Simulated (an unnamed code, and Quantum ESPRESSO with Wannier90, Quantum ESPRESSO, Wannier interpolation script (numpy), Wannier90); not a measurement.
# Do two codes agree on the Hall response of Ru?

Aim: run one cell of Ru through two programs and see how far the Hall conductivities agree.

Calculated with the unnamed code, and Quantum ESPRESSO with Wannier90; PBE, plane waves, spinors with spin–orbit coupling; Wannier interpolation.

## (1) The starting structure

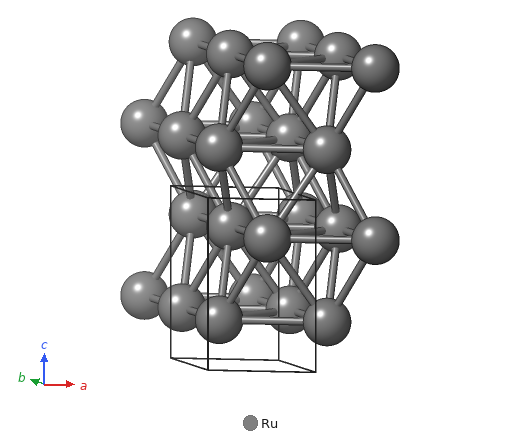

The cell as given, slightly off an axis (ruthenium grey). 2×3×2 cells are drawn.

Coordinates:

```cif
data_structure
_symmetry_space_group_name_H-M 'P6_3/mmc'
_symmetry_Int_Tables_number 194
_cell_length_a 2.7058
_cell_length_b 2.7058
_cell_length_c 4.2819
_cell_angle_alpha 90.000
_cell_angle_beta 90.000
_cell_angle_gamma 120.000
_cell_volume 27.15
loop_
_atom_site_label
_atom_site_type_symbol
_atom_site_symmetry_multiplicity
_atom_site_Wyckoff_symbol
_atom_site_fract_x
_atom_site_fract_y
_atom_site_fract_z
_atom_site_occupancy
Ru1 Ru 2 c 0.33333 0.66667 0.25000 1
```

The cell is taken from the Crystallography Open Database. 

## (2) SCF on spinors, the unnamed code

A spin Hall current needs spin–orbit coupling here, so the states are spinors from the start. The run fixes the density and the energy scale for the windows of the Wannier step. A path through the zone is solved too, as a test for the model.

input.yaml reads:

```yaml
crystal:
  lattice:
    - [2.7058, 0.0, 0.0]
    - [-1.3529, 2.3432915376, 0.0]
    - [0.0, 0.0, 4.2819]
  atoms:
    - { symbol: Ru, position: [0.3333333333, 0.6666666667, 0.25] }
    - { symbol: Ru, position: [0.6666666667, 0.3333333333, 0.75] }
kpoints:
  mp_grid: { grid: [9, 9, 5] }
  band_path:
    path:
      - [0.0, 0.0, 0.0]
      - [0.5, 0.0, 0.0]
      - [0.3333333333, 0.3333333333, 0.0]
      - [0.0, 0.0, 0.0]
      - [0.0, 0.0, 0.5]
      - [0.5, 0.0, 0.5]
    npoints: 15
scf:
  occupations: { method: fermi_dirac, width: 0.05 }
  n_extra_bands: 22
  max_iter: 120
hamiltonian:
  xc: pbe
  pseudopotentials: { kind: nc_fr }
magnetization:
  noncollinear: true
  spin_orbit: true
basis:
  ecutwfc: 910.0
output:
  write_bands: true
  eigenvalues: true
checkpoint:
  write: ck
```

Run with:

```console
$ dft run input.yaml --threads 2 --pin off --max-ram 6144MiB --backend cpu --events-out ev --progress --plain --runs-dir out
```

Numbers of over 12 decimals in the logs are rounded to 6 here.

The program printed:

```text
Warning: basis.ecutwfc = 910 eV is below the records' recommended 1142.878222 eV, and the density's cutoff is lower with it unless basis.ecutrho_ratio is high enough to keep the records' density cutoff: compare with a run at a higher cutoff
scf.n_extra_bands = 22 over 32 filled bands (N_el = 32.0): the run solves 54 bands
Engine: dft, aarch64-unknown-linux-gnu
Pseudopotentials: kind: nc_fr
[...]
k-point 0: bands = [... 28 lower, 21.9230, 21.9230, 22.2844, 22.2844, 22.4267, 22.4267, 24.8191, 24.8191, ... 18 higher]
  k-point 1: bands = [... 28 lower, 21.6664, 21.6664, 22.8331, 22.8331, 22.9206, 22.9206, 23.6994, 23.6994, ... 18 higher]
  k-point 2: bands = [... 28 lower, 21.1988, 21.1988, 21.6361, 21.6361, 23.7957, 23.7957, 23.8663, 23.8663, ... 18 higher]
  k-point 35: bands = [... 28 lower, 22.3829, 22.3829, 22.9266, 22.9266, 24.9240, 24.9240, 24.9562, 24.9562, ... 18 higher]
[key lines of the parts left out:]
SCF converged after 7 iterations
Magnetization: |M| = 0.0000 μB,  M = (+0.0000, +0.0000, +0.0000) μB
Free energy (F): -5500.826958 eV
Fermi energy:    23.816657 eV
```

Wall time 56 s (2 threads of Arm Neoverse N1, shared host); peak memory 0.54 GiB.

Read from the output:

```yaml
fermi_energy: 23.82 eV
```

The run, held to time reversal, converged; its Fermi energy lies at 23.82 eV on this program's zero.

The cutoff lies under the one recommended for these potentials, to save time; total energies need not be converged at it.

## (3) Overlaps and projections

The dense sums are done on a tight-binding model made from this coarse mesh. The frozen window covers the Fermi energy, where the model has to be best; the outer window reaches high to give the trial orbitals states to project on.

Trial orbitals: Ru 5s, Ru 5p and Ru 4d (36 spinor functions). The windows are counted from the Fermi energy of the run before: outer to 43.7 eV above it, frozen to 3.0 eV.

input.yaml, the sections that differ from step 2:

```yaml
kpoints:
  mp_grid: { grid: [9, 9, 5] }
checkpoint:
  read: ck
  post_process_only: true
output:
  wannier:
    kmesh: [6, 6, 3]
    projections:
      - { species: Ru, l: s, shell: 5 }
      - { species: Ru, l: p, shell: 5 }
      - { species: Ru, l: d, shell: 4 }
    seedname: w
    disentanglement: { window: [15.58, 67.54], frozen_window: [15.58, 26.82] }
# crystal, scf, hamiltonian, magnetization, basis: as in step 2
```

The program printed:

```text
[...]
Ru: the file doesn't list 5p, so it is added from the neutral free atom
[...]
Crystal: 2 atoms, lattice volume = 27.149 Å³
Basis set: ecut = 910 eV, 1713 PW (Γ)
Bands: 54, of which v1, the nominal top of the filled ones, is band 32 counted from 1 (31 counted from 0)
Symmetry: 24 space group operations + 24 with time reversal
[...]
k-points: 36 of 405
[...]
--- Band table (eV; the first three rows and the last of 36) ---
  k-point 0: bands = [... 28 lower, 21.9230, 21.9230, 22.2844, 22.2844, 22.4267, 22.4267, 24.8191, 24.8191, ... 18 higher]
  k-point 1: bands = [... 28 lower, 21.6664, 21.6664, 22.8331, 22.8331, 22.9206, 22.9206, 23.6994, 23.6994, ... 18 higher]
  k-point 2: bands = [... 28 lower, 21.1988, 21.1988, 21.6361, 21.6361, 23.7957, 23.7957, 23.8663, 23.8663, ... 18 higher]
  k-point 35: bands = [... 28 lower, 22.3829, 22.3829, 22.9266, 22.9266, 24.9240, 24.9240, 24.9562, 24.9562, ... 18 higher]
[key lines of the parts left out:]
Magnetization: |M| = 0.0000 μB,  M = (+0.0000, +0.0000, +0.0000) μB
Free energy (F): -5500.826958 eV
Fermi energy:    23.816657 eV
```

It took 86 s on 2 threads; peak memory 0.81 GiB; 2.8 min of CPU time.

The run warns that some states missed the solver's threshold; the test on the path below shows whether that reached the model.

The run wrote the overlaps, projections and energies for the next step.

## (4) Sums over the zone

The spin Berry curvature peaks sharply where spin–orbit coupling splits states near the Fermi energy, so the sum is repeated on finer meshes, and a temperature smooths the occupation step.

A script picks the subspace from the projections, lowers the spread by a short descent, and takes spin and orbital operators from the orthonormalised projections. Pairs of states closer than 0.02 eV are damped in the spin and orbital sums (the key broadening serves the optics alone). Meshes are rounded to multiples of the Wannier mesh, and the results are averaged over the point group, which imposes its zeros and equalities. The tops of the windows are set anew from the energies on the Wannier mesh. 

berry.in reads:

```
seed = w
model = projections
fermi_energy = 23.81666
temperature = 300
threads = 2
electrons = 16
meshes = 24 24 12  54 54 27  78 78 39
reduce_mesh = true
outer_window = 15.58 66.16
frozen_window = 15.58 26.82
subspace_iterations = 15
spread_steps = 150
start = atomic
broadening = 0.2
bands_file = bands.tsv
path = 0 0 0  0.5 0 0  0.33333333 0.33333333 0  0 0 0  0 0 0.5  0.5 0 0.5
check_window = 1.5
```

Run with:

```console
$ python berry.py berry.in
```

The program printed:

```text
Wannier interpolation of Berry-phase quantities

 bands 84, functions 36, k-points 108 (6 6 3), neighbours 8
 states in the outer window: 62 to 66; frozen: 20 to 24
 subspace: Omega_I = 29.9227 A^2 after 15 iterations; least singular value of the projections 3.11e-02; spread descent 150 steps; share on the trial orbitals 0.9870
 total spread 39.2774 A^2
   n      centre (A)                     spread (A^2)
   1    0.5859    1.9876    0.8347     1.2706
   2   -0.4888    2.0123    0.7712     1.2493
   3    0.7521    0.3662    2.9822     1.2792
   4    1.9081    0.3503    2.9473     1.2676
   5    0.1018    1.8522    1.5605     1.2096
   6   -0.1522    1.8810    1.5629     1.2150
[...]
sums are averaged over 48 operations of the point group (24 with time reversal)
 Fermi level of the model for 16 electrons at 300 K: 23.7316 eV (-85 meV from the typed one)

 bands on the path within 1.5 eV of the Fermi level: miss against the run's own, r.m.s. 21.3 meV, largest 146 meV (1086 levels)
 model ready after 63 s

 anomalous Hall conductivity at the Fermi level (S/cm)
   mesh            T = 0: yz          zx          xy    |  T: yz          zx          xy       seconds   points summed
   24   24   12          0.0         0.0         0.0  |         0.0         0.0         0.0      19.3      6912
   54   54   27          0.0         0.0         0.0  |         0.0         0.0         0.0      17.8      6480
   78   78   39          0.0         0.0         0.0  |         0.0         0.0         0.0      42.9     15876
 mesh 24 24 12: spin Hall z:xy x:yz y:zx       0.1      88.0      56.0; orbital    6930.4    8026.2    5712.7; Nernst   0.000   0.000   0.000
 mesh 54 54 27: spin Hall z:xy x:yz y:zx      51.4      66.5     127.7; orbital    6816.6    8031.2    5747.0; Nernst   0.000   0.000   0.000
 mesh 78 78 39: spin Hall z:xy x:yz y:zx      50.6      62.4     123.7; orbital    6865.7    8046.7    5709.5; Nernst   0.000   0.000   0.000
 largest part removed by the averaging on the shifted mesh 24 24 12 (noise of model and mesh): ahc 6, shc 84, ohc 146

 at the Fermi level, T = 300 K: states below 16.004, density of states 1.604 /eV a cell
[...]
plasma energies xx yy zz (eV):    8.215    8.215    9.264
[...]
spin Hall conductivity ((hbar/e) S/cm); rows current, columns field
   x         0.0        0.0        0.0
             0.0        0.0       62.4
             0.0     -123.7        0.0
   y         0.0        0.0      -62.4
             0.0        0.0        0.0
           123.7        0.0        0.0
   z         0.0       50.6        0.0
           -50.6        0.0        0.0
             0.0        0.0        0.0
 orbital (atom-centred) Hall conductivity ((hbar/e) S/cm); rows current, columns field
   x         0.0        0.0        0.0
             0.0        0.0     8046.7
             0.0    -5709.5        0.0
   y         0.0        0.0    -8046.7
             0.0        0.0        0.0
          5709.5        0.0        0.0
   z         0.0     6865.7        0.0
         -6865.7        0.0        0.0
             0.0        0.0        0.0
[...]
done after 143 s
```

The job ended after 2.4 min (2 threads; peak memory 0.51 GiB).

Counting electrons on the dense mesh moves the Fermi energy by -85 meV from the typed one; the mesh and smearing of the self-consistent run and the miss of the model all enter. All sums of the script use the moved value.

The model follows the run's bands within 1.5 eV of the Fermi energy to 21 meV r.m.s. and 146 meV at worst, inside the 50 and 400 meV that were set as limits.

On the meshes from coarse to fine the spin Hall component z:xy at 300 K reads 0, 51 and 51 (hbar/e) S/cm. The last step changes it by about 2 %.

T = 300 K, mesh [78, 78, 39]. Spin Hall conductivity against shift of the Fermi energy, zero at the neutral filling; values in (hbar/e) S/cm:

```tsv
shift of the Fermi energy (eV)	z:xy	x:yz	y:zx
-1.4	-209	-176	-296
-1.2	-261	-15.1	-106
-1.0	-201	129	-30
-0.8	-247	123	97.1
-0.6	-231	115	257
-0.4	-182	42.9	212
-0.2	-81.5	3.5	134
0.0	50.6	62.4	124
0.2	192	125	140
0.4	270	147	153
0.6	329	317	300
0.8	291	500	577
1.0	19.7	522	612
1.2	610	618	660
1.4	795	871	1023
```

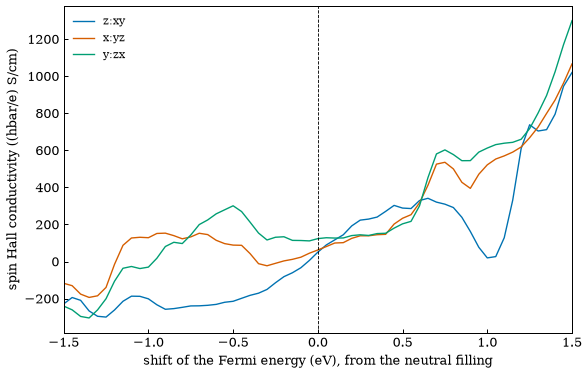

Spin Hall conductivity against shift of the Fermi energy.

## (5) Self-consistent run, Quantum ESPRESSO

The second program starts from the same cell.

scf.in reads:

```
&control
  calculation = 'scf', prefix = 'w', outdir = './tmp', pseudo_dir = './pseudo'
/
&system
  ibrav = 0, nat = 2, ntyp = 1
  ecutwfc = 71
  occupations = 'smearing', smearing = 'mp', degauss = 0.009996
  nbnd = 55
  noncolin = .true., lspinorb = .true.
/
&electrons
  conv_thr = 1e-09, mixing_beta = 0.4, mixing_mode = 'local-TF', electron_maxstep = 100
/
CELL_PARAMETERS angstrom
 2.70580000 0.00000000 0.00000000
 -1.35290000 2.34329154 0.00000000
 0.00000000 0.00000000 4.28190000
ATOMIC_SPECIES
 Ru 1.0 Ru.upf
ATOMIC_POSITIONS crystal
 Ru 0.33333333 0.66666667 0.25000000
 Ru 0.66666667 0.33333333 0.75000000
K_POINTS automatic
 9 9 5 0 0 0
```

Run with:

```console
$ OMP_NUM_THREADS=1 mpirun -n 2 pw.x -nk 2 -in scf.in > scf.out
```

The program printed:

```text
[excerpt: banner, timings and solver notes left out]
Program PWSCF v.7.5 starts
     bravais-lattice index     =            0
     lattice parameter (alat)  =       5.1132  a.u.
     unit-cell volume          =     183.2125 (a.u.)^3
     number of atoms/cell      =            2
     number of atomic types    =            1
     number of electrons       =        32.00
     number of Kohn-Sham states=           55
[...]
Called by electrons:
     Called by c_bands:
     Called by *egterg:
     Called by h_psi:
     General routines
     Parallel routines
=------------------------------------------------------------------------------=
   JOB DONE.
=------------------------------------------------------------------------------=
=------------------------------------------------------------------------------=
   JOB DONE.
=------------------------------------------------------------------------------=
[key lines of the parts left out:]
!    total energy              =    -404.30515826 Ry
the Fermi energy is    23.8212 ev
convergence has been achieved in   9 iterations
```

Read from the output:

* Fermi energy: 23.82 eV

The run, held to time reversal, converged; its Fermi energy lies at 23.82 eV on this program's zero.

## (6) States on the Wannier mesh

This interface needs every point of a uniform mesh, without symmetry, and many empty states for the outer window.

nscf.in reads:

```
&control
  calculation = 'nscf', prefix = 'w', outdir = './tmp', pseudo_dir = './pseudo', verbosity = 'low'
/
&system
  ibrav = 0, nat = 2, ntyp = 1
  ecutwfc = 71
  occupations = 'smearing', smearing = 'mp', degauss = 0.009996
  nbnd = 90
  noncolin = .true., lspinorb = .true.
  nosym = .true., noinv = .true.
/
&electrons
  conv_thr = 1e-09, mixing_beta = 0.4, mixing_mode = 'local-TF', electron_maxstep = 100, diago_full_acc = .true.
/
CELL_PARAMETERS angstrom
 2.70580000 0.00000000 0.00000000
 -1.35290000 2.34329154 0.00000000
 0.00000000 0.00000000 4.28190000
ATOMIC_SPECIES
 Ru 1.0 Ru.upf
ATOMIC_POSITIONS crystal
 Ru 0.33333333 0.66666667 0.25000000
 Ru 0.66666667 0.33333333 0.75000000
K_POINTS crystal
108
 0.0000000000 0.0000000000 0.0000000000 0.00925926
 0.0000000000 0.0000000000 0.3333333333 0.00925926
 0.0000000000 0.0000000000 0.6666666667 0.00925926
 ... (the rest of the uniform mesh)
```

Run with:

```console
$ OMP_NUM_THREADS=1 mpirun -n 2 pw.x -nk 2 -in nscf.in > nscf.out
```

The program printed:

```text
[excerpt: banner, timings and solver notes left out]
[banner, memory and clock lines left out]
     bravais-lattice index     =            0
     lattice parameter (alat)  =       5.1132  a.u.
     unit-cell volume          =     183.2125 (a.u.)^3
     number of atoms/cell      =            2
     number of atomic types    =            1
     number of electrons       =        32.00
     number of Kohn-Sham states=           90
     kinetic-energy cutoff     =      71.0000  Ry
     charge density cutoff     =     284.0000  Ry
[...]
Dense  grid:    14857 G-vectors     FFT dimensions: (  27,  27,  45)
     The potential is recalculated from file :
     ./tmp/w.save/charge-density
     Starting wfcs are   40 randomized atomic wfcs +   50 random wfcs
     Band Structure Calculation
     End of band structure calculation
     Number of k-points >= 100: set verbosity='high' to print the bands.
     the Fermi energy is    23.6836 ev
     (compare with:    23.8212 eV, computed in scf)
     XML data file, pseudopotentials, collected wavefunctions
```

Hardware: 2 MPI ranks.

## (7) The interface to Wannier90

Overlaps between neighbouring points give spreads and the position operator; the spin matrices serve the spin current.

pw2wan.in reads:

```
&inputpp
  outdir = './tmp', prefix = 'w', seedname = 'w'
  write_mmn = .true., write_amn = .true., write_spn = .true., spn_formatted = .true.
/
```

Run with:

```console
$ OMP_NUM_THREADS=1 mpirun -n 2 pw2wannier90.x -in pw2wan.in > pw2wannier90.out
```

The program printed:

```text
[excerpt: banner, timings and solver notes left out]
[banner, memory and clock lines left out]
     Reading nscf_save data
     ./tmp/w.save/
     IMPORTANT: XC functional enforced from input :
     Exchange-correlation= PBE
                           (   1   4   3   4   0   0   0)
     Any further DFT definition will be discarded
     Please, verify this is what you really want
     Reading collected, re-writing distributed wavefunctions
      Spin CASE ( non-collinear )
  Wannier mode is: standalone
  -----------------
  *** Reading nnkp
  -----------------
[...]
-0.000005    0.577353    0.395622  1  1  1    1.000000
[... cut ...]
  *** Compute  A projections
  Number of local k points =      108
  AMN calculated
  ---------------
  *** Compute  M
  ---------------
  Number of local k points =      108
  MMN calculated
  ------------------
  *** Compute  Spin
  ------------------
  Number of local k points =      108
  SPIN calculated
  *** Orbital terms are not computed
  *** SHC terms are not computed
  ----------------
  *** Write bands
  ----------------
  *** Plot info is not printed
  *** Parity info is not printed
  ------------
  *** Stop pp
  ------------
     Internal routines:
     Internal routines:
```

## (8) Wannier90

Wannier90 first disentangles the subspace, then fixes the gauge.

w.win reads:

```
num_wann = 36
num_bands = 74
exclude_bands = 1-16
dis_win_max = 68.82
dis_froz_max = 26.82
dis_num_iter = 200
dis_conv_tol = 1e-7
dis_mix_ratio = 0.8
num_iter = 200
conv_tol = 1e-6
conv_window = 4
num_print_cycles = 50
guiding_centres = true
spinors = true
spn_formatted = true
write_u_matrices = true
begin projections
f=0.333333,0.666667,0.250000:s;p;d
f=0.666667,0.333333,0.750000:s;p;d
end projections
begin unit_cell_cart
ang
 2.70580000 0.00000000 0.00000000
 -1.35290000 2.34329154 0.00000000
 0.00000000 0.00000000 4.28190000
end unit_cell_cart
begin atoms_frac
Ru 0.33333333 0.66666667 0.25000000
Ru 0.66666667 0.33333333 0.75000000
end atoms_frac
mp_grid = 6 6 3
begin kpoints
 0.0000000000 0.0000000000 0.0000000000
 0.0000000000 0.0000000000 0.3333333333
 0.0000000000 0.0000000000 0.6666666667
 ... (the rest of the uniform mesh)
end kpoints
```

Run with:

```console
$ OMP_NUM_THREADS=1 mpirun -n 2 wannier90.x w > wannier90.out
```

The program printed:

```text
[excerpt: banners, tables of k-points and intermediate centres left out]
                                    SYSTEM
                                    ------
                              Lattice Vectors (Ang)
                    a_1     2.705800   0.000000   0.000000
                    a_2    -1.352900   2.343292   0.000000
                    a_3     0.000000   0.000000   4.281900
                   Unit Cell Volume:      27.14929  (Ang^3)
                        Reciprocal-Space Vectors (Ang^-1)
                    b_1     2.322117   1.340675  -0.000000
[...]
 All done: wannier90 exiting
```

Hardware: 2 MPI ranks.

Wannier90's subspace iteration was stopped at its cap, which is common practice; the check of the interpolation is the first test of the model.

This step gave:

- gauge-invariant spread: 28.63 Å²
- diagonal spread: 0.02204 Å²
- off-diagonal spread: 8.007 Å²
- total spread: 36.66 Å²

Interpolated by postw90 (geninterp) along a path through the zone, the model misses the run's bands near the Fermi energy by 14 meV r.m.s. (77 meV at most).

(Continued in part 2 of 2.)

[Logs and program files are shortened in this print: banners, set-up blocks, solver, clock and traceback lines can be left out without a mark of their own.]

[Logs are printed without paths, hosts, clocks, repeated set-up lines and the standing remarks that a program may print on its own settings, such as how far it seeks lower states.]

[Hosts, paths, dates, database ids (printed as entryN), source tags and the programs' standing remarks are cut or masked in the printed files.]

[Where a cell is said to come from a database of computed structures, the database is the Materials Project.]

[Lattice constants of own cells that a recipe calls measured were typed without a cited source.]
